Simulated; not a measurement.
**Geometry relaxation, with input and output: Al18SeN17 (charge +1) (part 1 of 3)**

- system: Al18SeN17 (defect cell, 36 atoms in the cell, total charge +1)
- method: DFT PBE, scalar-relativistic, plane waves, PAW, no spin polarisation

The structure derives from a Materials Project entry. It belongs to a series of runs on one base structure; here: Se_N, charge +1, atoms relaxed at the host's cell.

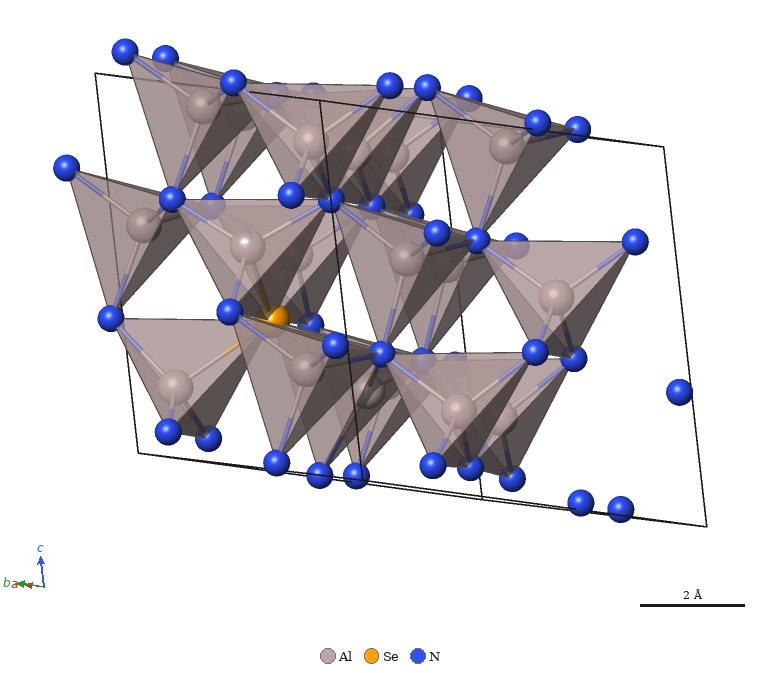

Fig. 1: The structure as given in the input (polyhedral view of the cell of the calculation, seen at an oblique angle; polyhedra are completed across the faces of the cell).

Input:
```yaml
crystal:
  lattice:
    - [-4.6953054928, -2.7108358902, 5.0180193525]
    - [4.6953054928, -2.7108358902, 5.0180193525]
    - [0.0, 5.4216717804, 5.0180193525]
  atoms:
    - { symbol: Al, position: [0.5783763224, 0.5783763224, 0.2450429891] }
    - { symbol: Al, position: [0.6124964974, 0.2800846327, 0.6107377071] }
    - { symbol: Al, position: [0.2800846327, 0.9440710405, 0.2791631641] }
    - { symbol: Al, position: [0.9440710405, 0.2800846327, 0.2791631641] }
    - { symbol: Al, position: [0.2800846327, 0.6124964974, 0.6107377071] }
    - { symbol: Al, position: [0.6124964974, 0.9440710405, 0.9467512994] }
    - { symbol: Al, position: [0.2800065418, 0.2800065418, 0.9466732085] }
    - { symbol: Al, position: [0.9435704357, 0.9435704357, 0.6102371023] }
    - { symbol: Al, position: [0.9440710405, 0.6124964974, 0.9467512994] }
    - { symbol: Al, position: [0.9202050761, 0.5217073907, 0.5868717427] }
    - { symbol: Al, position: [0.893793328, 0.2219202891, 0.8885869558] }
    - { symbol: Al, position: [0.5217073907, 0.9202050761, 0.5868717427] }
    - { symbol: Al, position: [0.2219202891, 0.2219202891, 0.5604599947] }
    - { symbol: Al, position: [0.5546982917, 0.5546982917, 0.8781487397] }
    - { symbol: Al, position: [0.9202050761, 0.9202050761, 0.1883740574] }
    - { symbol: Al, position: [0.5546982917, 0.2114820731, 0.2213649584] }
    - { symbol: Al, position: [0.2219202891, 0.893793328, 0.8885869558] }
    - { symbol: Al, position: [0.2114820731, 0.5546982917, 0.2213649584] }
    - { symbol: Se, position: [0.7338119416, 0.7338119416, 0.4004786083] }
    - { symbol: "N", position: [0.7384007059, 0.3986098365, 0.7420585277] }
    - { symbol: "N", position: [0.3986098365, 0.075391861, 0.4050673726] }
    - { symbol: "N", position: [0.075391861, 0.3986098365, 0.4050673726] }
    - { symbol: "N", position: [0.3986098365, 0.7384007059, 0.7420585277] }
    - { symbol: "N", position: [0.7384007059, 0.075391861, 0.0652765031] }
    - { symbol: "N", position: [0.4098507732, 0.4098507732, 0.0765174398] }
    - { symbol: "N", position: [0.069951273, 0.069951273, 0.7366179397] }
    - { symbol: "N", position: [0.075391861, 0.7384007059, 0.0652765031] }
    - { symbol: "N", position: [0.6804606405, 0.336939474, 0.3471273072] }
    - { symbol: "N", position: [0.6835745526, 0.0212260174, 0.687892684] }
    - { symbol: "N", position: [0.336939474, 0.6804606405, 0.3471273072] }
    - { symbol: "N", position: [0.0212260174, 0.0212260174, 0.3502412193] }
    - { symbol: "N", position: [0.3518807742, 0.3518807742, 0.6847112346] }
    - { symbol: "N", position: [0.6804606405, 0.6804606405, 0.0036061407] }
    - { symbol: "N", position: [0.3518807742, 0.0180445679, 0.0185474409] }
    - { symbol: "N", position: [0.0212260174, 0.6835745526, 0.687892684] }
    - { symbol: "N", position: [0.0180445679, 0.3518807742, 0.0185474409] }
  host:
    lattice:
      - [3.1302036619, 0.0, 0.0]
      - [-1.5651018309, 2.7108358902, 0.0]
      - [0.0, 0.0, 5.0180193525]
    atoms:
      - { symbol: Al, position: [0.6666666667, 0.3333333333, 0.4992349453] }
      - { symbol: Al, position: [0.3333333333, 0.6666666667, 0.9992349453] }
      - { symbol: "N", position: [0.6666666667, 0.3333333333, 0.8807650547] }
      - { symbol: "N", position: [0.3333333333, 0.6666666667, 0.3807650547] }
total_charge: 1
basis:
  ecutwfc: 420
  xc_grid: 2
kpoints:
  mp_grid: { grid: [2, 2, 2], shift: [0.5, 0.5, 0.5] }
hamiltonian:
  xc: pbe
scf:
  occupations: { method: gaussian, width: 0.02 }
output:
  forces: true
  stress: false
  eigenvalues: true
  charged_corrections:
    defect_position: [0.7380328, 0.7380328, 0.40469946]
    epsilon: [[8.2879, 0.0, 0.0], [0.0, 8.2879, 0.0], [0.0, 0.0, 9.8362]]
relax:
  adjacent_minimum: "off"
  f_tol: 0.03
  max_steps: 40
```

Machine: 8 threads of Arm Neoverse V2, 24 GiB of memory available, shared host.

Launch command:
```bash
dft run input.yaml --threads 8 --pin off --max-ram 16384MiB --backend cpu --events-out ev --progress --plain --runs-dir out
```

Log:
```
Engine: dft, aarch64-unknown-linux-gnu
Pseudopotentials: kind: paw
Pseudopotential: Al, paw, valence charge 3, recommended cutoff 420 eV (normal), Al.paw
Pseudopotential: Se, paw, valence charge 16, recommended cutoff 420 eV (normal), Se.paw
Pseudopotential: N, paw, valence charge 5, recommended cutoff 420 eV (normal), N.paw
Functional definition: PBE
  parameter kappa = 0.804
  parameter beta = 0.06672455060314922
  exchange = pbe_x(kappa = kappa, mu = beta*pi^2/3)
  correlation = pbe_c(beta = beta)
Crystal: 36 atoms, lattice volume = 383.222 Å³
Basis set: ecut = 420 eV, 7511 PW (Γ), exchange–correlation on 100×100×100 points (8 copies of the dense FFT grid, shifted against one another)
Bands: 113, of which v1, the nominal top of the filled ones, is band 77 counted from 1 (76 counted from 0)
Symmetry: 6 space group operations
Space group: R3m (ITA 160), of the structure as read, at distance tolerance 7.3e-5 Å
k-points: 2 of 8 (time reversal used)
Non-local potential: Al, projectors of the file, l = 0: 2, l = 1: 2, l = 2: 1
Non-local potential: Se, projectors of the file, l = 0: 2, l = 1: 2, l = 2: 3, l = 3: 1
Non-local potential: N, projectors of the file, l = 0: 2, l = 1: 2, l = 2: 1
PAW form: soft (Blöchl's): semilocal exchange-correlation on the pseudo side does not see the compensation charge
PAW one-centre angular grid: Al, 110 points (default); XC on 64 Gauss nodes
PAW one-centre angular grid: Se, 590 points (default); XC on 64 Gauss nodes
PAW one-centre angular grid: N, 110 points (default); XC on 64 Gauss nodes
Initial density: superposition of atomic densities (neutral atoms scaled as one to the charged cell's electrons: chi_scale 0, normalization atom), corrected by the library's trained network
Initial wavefunctions: pseudopotential atomic-orbital guess
Functional: x = pbe(κ = 0.804, μ = 0.2195149727645171), c = pbe(β = 0.06672455060314922)
SCF iter   1: F=—  HF=-21727.410622 eV  |F-HF|=—  |Δ(HF+E_count)|=         —  Δρ=9.31e-3  dr2=3.66e-1  ethr=1.77e-3  ⟨swp⟩=6.0  Hψ=1009  notcnv=0  defer=26
preconditioner: auto → Resta (q_TF=auto, 2.344 Å⁻¹)  ε∞=4.1  [insulator: Δε(μ)=4.555 eV  Ē_g=12.984 eV  σ=0.020 eV  W_gap=1.00  n_scr=92 (ndim 8)  ℏωp=22.8 eV  f_vac=0.000  D(μ)=0.00/eV (n_scr^D=0)  ε∞_Penn≈4.1]
SCF iter   2: F=—  HF=-21727.295699 eV  |F-HF|=—  |Δ(HF+E_count)|=   1.15e-1  Δρ=2.82e-3  dr2=3.39e-2  ethr=2.38e-4  ⟨swp⟩=2.0  Hψ=380  notcnv=0  defer=62
SCF iter   3: F=—  HF=-21727.282915 eV  |F-HF|=—  |Δ(HF+E_count)|=   1.28e-2  Δρ=1.39e-3  dr2=6.86e-3  ethr=2.20e-5  ⟨swp⟩=2.0  Hψ=328  notcnv=0  defer=62
SCF iter   4: F=—  HF=-21727.280472 eV  |F-HF|=—  |Δ(HF+E_count)|=   2.44e-3  Δρ=2.17e-4  dr2=1.77e-4  ethr=4.45e-6  ⟨swp⟩=2.0  Hψ=328  notcnv=0  defer=62
SCF iter   5: F=—  HF=-21727.280490 eV  |F-HF|=—  |Δ(HF+E_count)|=   1.82e-5  Δρ=8.11e-5  dr2=3.09e-5  ethr=1.15e-7  ⟨swp⟩=2.0  Hψ=318  notcnv=0  defer=62
SCF iter   6: F=-21727.280480 eV  HF=-21727.280480 eV  |F-HF|=2.88e-7  |Δ(HF+E_count)|=   1.03e-5  Δρ=2.91e-5  dr2=3.22e-6  ethr=1.46e-8  ⟨swp⟩=16.0  Hψ=1266  notcnv=0
SCF 1 converged in 6 iterations: F = -21727.280480 eV  dr2 = 3.22e-6
  greatest PAW one-centre occupation: 1.000 electrons in one spin orbital (limit 2), on the Se atom at site 18 (counted from 0), in its partial waves of l = 2
relax step   1: F+E_penalty+E_count = -21727.28048000 eV  Δ(F+E_penalty+E_count) = +0.000e0 eV  max|allowed force component| = 9.568e-1 eV/Å  Δτ_max = 0.0000 Å  (6 SCF iters, dr2 threshold 2.25e-5 eV, accepted)
Initial density: handed on by an earlier stage of this run
Initial wavefunctions: those handed on with the density
iter 1 solved again at ethr=1.58e-5 eV; its pass at ethr=3.10e-3 eV (dr2=2.44e-2 eV) is discarded
SCF iter   1: F=—  HF=-21727.426298 eV  |F-HF|=—  |Δ(HF+E_count)|=         —  Δρ=2.42e-3  dr2=2.45e-2  ethr=1.58e-5  ⟨swp⟩=2.0  Hψ=706  notcnv=0  defer=62
preconditioner: auto → Resta (q_TF=auto, 2.344 Å⁻¹)  ε∞=4.1  [insulator: Δε(μ)=4.658 eV  Ē_g=12.954 eV  σ=0.020 eV  W_gap=1.00  n_scr=92 (ndim 8)  ℏωp=22.8 eV  f_vac=0.000  D(μ)=0.00/eV (n_scr^D=0)  ε∞_Penn≈4.1]
SCF iter   2: F=—  HF=-21727.421536 eV  |F-HF|=—  |Δ(HF+E_count)|=   4.76e-3  Δρ=1.32e-3  dr2=7.23e-3  ethr=1.58e-5  ⟨swp⟩=2.5  Hψ=250  notcnv=0  defer=62
SCF iter   3: F=—  HF=-21727.420150 eV  |F-HF|=—  |Δ(HF+E_count)|=   1.39e-3  Δρ=5.41e-4  dr2=1.22e-3  ethr=4.70e-6  ⟨swp⟩=2.0  Hψ=284  notcnv=0  defer=62
SCF iter   4: F=—  HF=-21727.419891 eV  |F-HF|=—  |Δ(HF+E_count)|=   2.59e-4  Δρ=1.19e-4  dr2=6.68e-5  ethr=7.95e-7  ⟨swp⟩=2.0  Hψ=299  notcnv=0  defer=62
SCF iter   5: F=-21727.419886 eV  HF=-21727.419886 eV  |F-HF|=3.64e-7  |Δ(HF+E_count)|=   4.81e-6  Δρ=2.60e-5  dr2=2.74e-6  ethr=3.72e-8  ⟨swp⟩=14.5  Hψ=1163  notcnv=0
SCF 2 converged in 5 iterations: F = -21727.419886 eV  dr2 = 2.74e-6
relax step   2: F+E_penalty+E_count = -21727.41988575 eV  Δ(F+E_penalty+E_count) = -1.394e-1 eV  max|allowed force component| = 2.392e-1 eV/Å  Δτ_max = 0.0532 Å  (5 SCF iters, dr2 threshold 5.72e-5 eV, accepted)
SCF iter   1: F=—  HF=-21727.432056 eV  |F-HF|=—  |Δ(HF+E_count)|=         —  Δρ=8.30e-4  dr2=4.13e-3  ethr=9.34e-6  ⟨swp⟩=3.0  Hψ=439  notcnv=0  defer=62
preconditioner: auto → Resta (q_TF=auto, 2.344 Å⁻¹)  ε∞=4.1  [insulator: Δε(μ)=4.721 eV  Ē_g=12.944 eV  σ=0.020 eV  W_gap=1.00  n_scr=92 (ndim 8)  ℏωp=22.8 eV  f_vac=0.000  D(μ)=0.00/eV (n_scr^D=0)  ε∞_Penn≈4.1]
SCF iter   2: F=—  HF=-21727.430954 eV  |F-HF|=—  |Δ(HF+E_count)|=   1.10e-3  Δρ=3.86e-4  dr2=8.10e-4  ethr=2.68e-6  ⟨swp⟩=2.0  Hψ=361  notcnv=0  defer=62
SCF iter   3: F=—  HF=-21727.430912 eV  |F-HF|=—  |Δ(HF+E_count)|=   4.21e-5  Δρ=1.44e-4  dr2=7.68e-5  ethr=5.26e-7  ⟨swp⟩=2.0  Hψ=274  notcnv=0  defer=62
SCF iter   4: F=—  HF=-21727.430897 eV  |F-HF|=—  |Δ(HF+E_count)|=   1.43e-5  Δρ=4.41e-5  dr2=7.30e-6  ethr=4.99e-8  ⟨swp⟩=2.0  Hψ=300  notcnv=0  defer=62
SCF iter   5: F=-21727.430897 eV  HF=-21727.430897 eV  |F-HF|=1.18e-7  |Δ(HF+E_count)|=   2.62e-7  Δρ=7.89e-6  dr2=2.96e-7  ethr=2.32e-9  ⟨swp⟩=12.0  Hψ=1055  notcnv=0
SCF 3 converged in 5 iterations: F = -21727.430897 eV  dr2 = 2.96e-7
relax step   3: F+E_penalty+E_count = -21727.43089701 eV  Δ(F+E_penalty+E_count) = -1.101e-2 eV  max|allowed force component| = 1.035e-1 eV/Å  Δτ_max = 0.0150 Å  (5 SCF iters, dr2 threshold 3.58e-6 eV, accepted)
SCF iter   1: F=—  HF=-21727.435700 eV  |F-HF|=—  |Δ(HF+E_count)|=         —  Δρ=1.06e-3  dr2=5.96e-3  ethr=5.80e-5  ⟨swp⟩=3.0  Hψ=510  notcnv=0  defer=59
preconditioner: auto → Resta (q_TF=auto, 2.344 Å⁻¹)  ε∞=4.1  [insulator: Δε(μ)=4.719 eV  Ē_g=12.946 eV  σ=0.020 eV  W_gap=1.00  n_scr=92 (ndim 8)  ℏωp=22.8 eV  f_vac=0.000  D(μ)=0.00/eV (n_scr^D=0)  ε∞_Penn≈4.1]
SCF iter   2: F=—  HF=-21727.434181 eV  |F-HF|=—  |Δ(HF+E_count)|=   1.52e-3  Δρ=5.34e-4  dr2=1.32e-3  ethr=3.87e-6  ⟨swp⟩=2.0  Hψ=313  notcnv=0  defer=59
SCF iter   3: F=—  HF=-21727.433847 eV  |F-HF|=—  |Δ(HF+E_count)|=   3.34e-4  Δρ=2.12e-4  dr2=1.82e-4  ethr=8.55e-7  ⟨swp⟩=2.0  Hψ=295  notcnv=0  defer=59
SCF iter   4: F=—  HF=-21727.433799 eV  |F-HF|=—  |Δ(HF+E_count)|=   4.84e-5  Δρ=5.34e-5  dr2=7.72e-6  ethr=1.18e-7  ⟨swp⟩=2.0  Hψ=300  notcnv=0  defer=59
SCF iter   5: F=—  HF=-21727.434029 eV  |F-HF|=—  |Δ(HF+E_count)|=   2.30e-4  Δρ=1.19e-5  dr2=4.50e-7  ethr=5.01e-9  ⟨swp⟩=2.0  Hψ=311  notcnv=0  defer=59
SCF iter   6: F=-21727.434029 eV  HF=-21727.434029 eV  |F-HF|=2.75e-8  |Δ(HF+E_count)|=   1.39e-8  Δρ=4.90e-6  dr2=8.04e-8  ethr=6.49e-11  ⟨swp⟩=13.0  Hψ=1149  notcnv=0
SCF 4 converged in 6 iterations: F = -21727.434029 eV  dr2 = 8.04e-8
relax step   4: F+E_penalty+E_count = -21727.43402869 eV  Δ(F+E_penalty+E_count) = -3.132e-3 eV  max|allowed force component| = 4.232e-2 eV/Å  Δτ_max = 0.0279 Å  (6 SCF iters, accepted)
SCF iter   1: F=—  HF=-21727.434208 eV  |F-HF|=—  |Δ(HF+E_count)|=         —  Δρ=3.41e-4  dr2=7.93e-4  ethr=3.53e-6  ⟨swp⟩=2.0  Hψ=431  notcnv=0  defer=59
preconditioner: auto → Resta (q_TF=auto, 2.344 Å⁻¹)  ε∞=4.1  [insulator: Δε(μ)=4.725 eV  Ē_g=12.944 eV  σ=0.020 eV  W_gap=1.00  n_scr=92 (ndim 8)  ℏωp=22.8 eV  f_vac=0.000  D(μ)=0.00/eV (n_scr^D=0)  ε∞_Penn≈4.1]
SCF iter   2: F=—  HF=-21727.433999 eV  |F-HF|=—  |Δ(HF+E_count)|=   2.08e-4  Δρ=1.78e-4  dr2=1.98e-4  ethr=5.15e-7  ⟨swp⟩=1.0  Hψ=260  notcnv=0  defer=59
SCF iter   3: F=—  HF=-21727.433951 eV  |F-HF|=—  |Δ(HF+E_count)|=   4.81e-5  Δρ=5.37e-5  dr2=1.09e-5  ethr=1.29e-7  ⟨swp⟩=2.0  Hψ=286  notcnv=0  defer=59
SCF iter   4: F=—  HF=-21727.434136 eV  |F-HF|=—  |Δ(HF+E_count)|=   1.85e-4  Δρ=1.81e-5  dr2=1.13e-6  ethr=7.06e-9  ⟨swp⟩=2.0  Hψ=311  notcnv=0  defer=59
SCF iter   5: F=-21727.434136 eV  HF=-21727.434136 eV  |F-HF|=8.69e-9  |Δ(HF+E_count)|=   3.63e-8  Δρ=4.37e-6  dr2=7.38e-8  ethr=6.49e-11  ⟨swp⟩=10.0  Hψ=1123  notcnv=0
SCF 5 converged in 5 iterations: F = -21727.434136 eV  dr2 = 7.38e-8
relax step   5: F+E_penalty+E_count = -21727.43413611 eV  Δ(F+E_penalty+E_count) = -1.074e-4 eV  max|allowed force component| = 3.200e-2 eV/Å  Δτ_max = 0.0080 Å  (5 SCF iters, accepted)
SCF iter   1: F=—  HF=-21727.434170 eV  |F-HF|=—  |Δ(HF+E_count)|=         —  Δρ=1.49e-4  dr2=1.33e-4  ethr=1.15e-6  ⟨swp⟩=2.0  Hψ=429  notcnv=0  defer=59
preconditioner: auto → Resta (q_TF=auto, 2.344 Å⁻¹)  ε∞=4.1  [insulator: Δε(μ)=4.723 eV  Ē_g=12.944 eV  σ=0.020 eV  W_gap=1.00  n_scr=92 (ndim 8)  ℏωp=22.8 eV  f_vac=0.000  D(μ)=0.00/eV (n_scr^D=0)  ε∞_Penn≈4.1]
SCF iter   2: F=—  HF=-21727.434140 eV  |F-HF|=—  |Δ(HF+E_count)|=   3.00e-5  Δρ=7.79e-5  dr2=3.64e-5  ethr=8.66e-8  ⟨swp⟩=1.5  Hψ=261  notcnv=0  defer=59
SCF iter   3: F=—  HF=-21727.434346 eV  |F-HF|=—  |Δ(HF+E_count)|=   2.06e-4  Δρ=3.10e-5  dr2=3.49e-6  ethr=2.37e-8  ⟨swp⟩=2.0  Hψ=302  notcnv=0  defer=59
SCF iter   4: F=—  HF=-21727.434345 eV  |F-HF|=—  |Δ(HF+E_count)|=   6.84e-7  Δρ=8.81e-6  dr2=2.89e-7  ethr=2.27e-9  ⟨swp⟩=2.0  Hψ=301  notcnv=0  defer=59
SCF iter   5: F=-21727.434345 eV  HF=-21727.434345 eV  |F-HF|=4.27e-9  |Δ(HF+E_count)|=   1.35e-8  Δρ=1.92e-6  dr2=1.32e-8  ethr=6.49e-11  ⟨swp⟩=11.0  Hψ=928  notcnv=0
SCF 6 converged in 5 iterations: F = -21727.434345 eV  dr2 = 1.32e-8
relax step   6: F+E_penalty+E_count = -21727.43434541 eV  Δ(F+E_penalty+E_count) = -2.093e-4 eV  max|allowed force component| = 2.427e-3 eV/Å  Δτ_max = 0.0034 Å  (5 SCF iters, accepted)
```

Cost: the PBE relaxation behind this (36 atoms in its input) took 13 s of wall time on 8 threads of Arm Neoverse V2. The machine was shared, and the program was a development build.
